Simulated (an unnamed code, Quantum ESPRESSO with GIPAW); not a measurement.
# From 13C NMR to local structure in Y2CN2O2

A crystal of composition Y2CN2O2 (one database entry, not always the ambient form) has the 13C spectrum and parameters below, calculated by GIPAW (PBEsol; shifts against TMS, scatter of the reference line 0.8 ppm; spans on the shift scale).

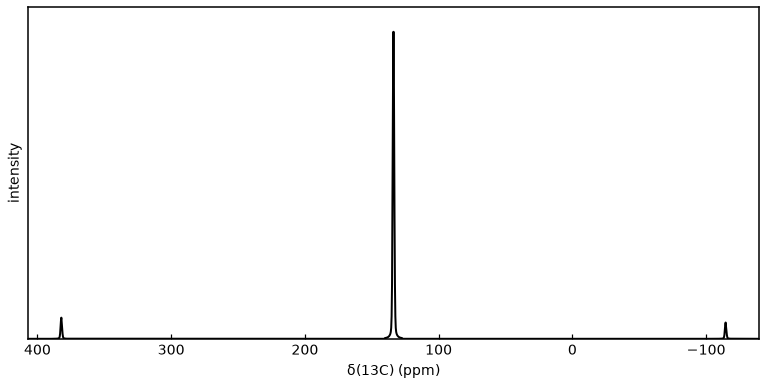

Simulated spectrum: 13C MAS at 25 kHz, 9.4 T (100.7 MHz), lines broadened by 1.2 ppm; rigid lattice, with dipolar and J couplings left out. Lines over 1.5 % of the strongest (ppm: area): 382.1: 0.06, 133.8: 1.00, -114.6: 0.05.

```
line  δ_iso (ppm)  relative area  span (ppm)  skew
   A        133.8              1       335.4  1.00
```

**Question.** What do these values say of the surroundings and site symmetry of C?

A: skew ±1 point to an axis of order three or more.  The structure behind these values (space group P6_3/mmc; other structures could give like values):

```
line  surroundings  neighbours  bonds (Å)  site symmetry
   A           CN2           2      1.234           -6m2
```

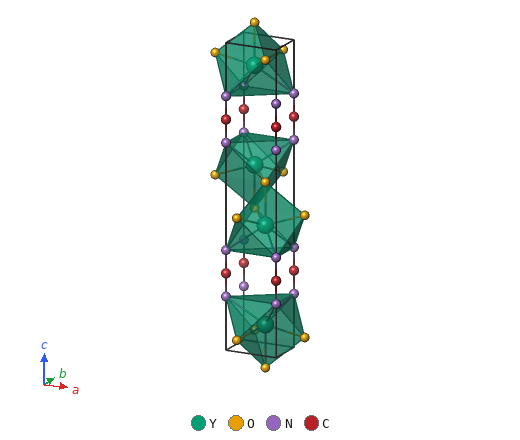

The structure (yttrium teal, oxygen orange, nitrogen purple, carbon red). Some periodic images of atoms are drawn too.

Wall times in the study that this comes from, which may hold more runs than are used here (PBEsol, Y2CN2O2, 14 atoms, k-mesh 6×6×2, cutoff 55 Ry), all on 4 MPI ranks of Intel Xeon Platinum 8488C (Sapphire Rapids), shared host:

| program | run | wall time |
| --- | --- | --- |
| Quantum ESPRESSO's pw.x | SCF | 98 s |
| Quantum ESPRESSO's gipaw.x | NMR shieldings | 16 min |

Each time is that of one step. Some steps read the files of earlier runs, which need not all be listed here.

[Banner, clock, file and message-heading lines were taken out of the pw.x and gipaw.x logs.]

[Logs are printed without paths, hosts, clocks, repeated set-up lines and the standing remarks that a program may print on its own settings, such as how far it seeks lower states.]

[Hosts, paths, dates, database ids (printed as entryN), source tags and the programs' standing remarks are cut or masked in the printed files.]

[This study's Quantum ESPRESSO runs used a patched development version (8.0dev).]
